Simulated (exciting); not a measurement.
# The S K absorption edge of GaS from the Bethe–Salpeter equation

GaS (space group R3̄m, No. 166); a = 3.604 Å and c = 23.968 Å. The absorbing S atom has three Ga at 2.34 Å as nearest neighbours. The S K edge comes from the Bethe–Salpeter equation on LDA bands in exciting, an all-electron program, with 31 empty bands on 3 × 3 × 3 k-points and a Lorentzian half width of 0.45 eV. One curve leaves out the interaction between the excited electron and the core hole.

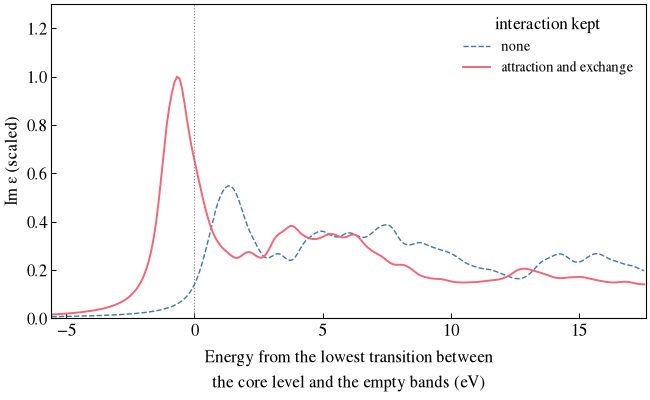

In the range drawn the curve without any interaction is highest at 1.4 eV, the one with the full interaction at −0.7 eV. Of the absorption drawn, the part below 3 eV rises from 25 to 44 %: the attraction between the electron and the hole moves weight down. The maximum at −0.7 eV lies under the onset: there the electron is bound to the core hole. On 27 k-points such energies aren't converged. Small wiggles at higher energy come partly from the coarse mesh. Absolute edge energies aren't given, since Kohn–Sham levels miss them by far. The run says nothing on whether this crystal structure is the stable one.

Values given without a source come from calculations.

Measured cost of this study's runs, whether or not they are used above (exciting, LDA, LAPW, GaS, 4 atoms, k-mesh 3×3×3), on shared hosts:

| run | empty bands | hardware | runs | wall time |
| --- | --- | --- | --- | --- |
| SCF | – | 4 MPI ranks of Arm Neoverse V2 | 2 | 27 to 30 s each |
| core-level BSE | 31 | 4 MPI ranks of Arm Neoverse V2 | 1 | 12 min |
| independent-particle core spectrum, from stored matrix elements | 31 | 4 threads of Arm Neoverse V2 | 1 | 1.5 s |

Each time is that of one step. Some steps read the files of earlier runs, which need not all be listed here.
